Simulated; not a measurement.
# BaSn: crystal structure

BaSn, orthorhombic, space group Cmcm (No. 63), a = 5.265 Å, b = 12.498 Å and c = 4.631 Å. The picture shows the structure after relaxing cell and atoms with PBEsol.

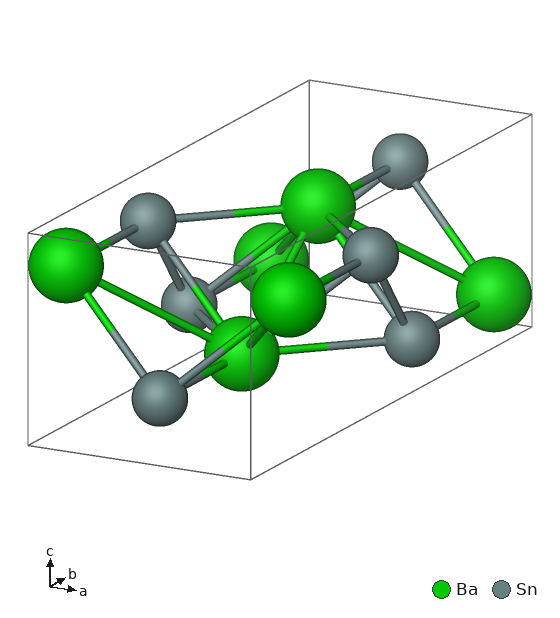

An atom on a face belongs half to this cell, one on an edge a quarter and one at a corner an eighth, since the neighbouring cells share it. That gives:

```
element      place  drawn  share of each  atoms
     Ba  on a face      4            1/2      2
     Ba     inside      2              1      2
     Sn  on a face      4            1/2      2
     Sn     inside      2              1      2
```

So the cell holds 4 Ba and 4 Sn, which is four formula units of BaSn.

Its volume is 304.76 Å³ and the atoms in it weigh 1024.15 u, so the density is 1024.15 × 1.6605 / 304.76 = 5.58 g/cm³.

The run says nothing on whether this crystal structure is the stable one.

Measured cost: 32 s on 4 threads of Arm Neoverse V1, shared host (cell relaxation, PBEsol, BaSn, 4 atoms, k-mesh 8×8×8, cutoff 420 eV).
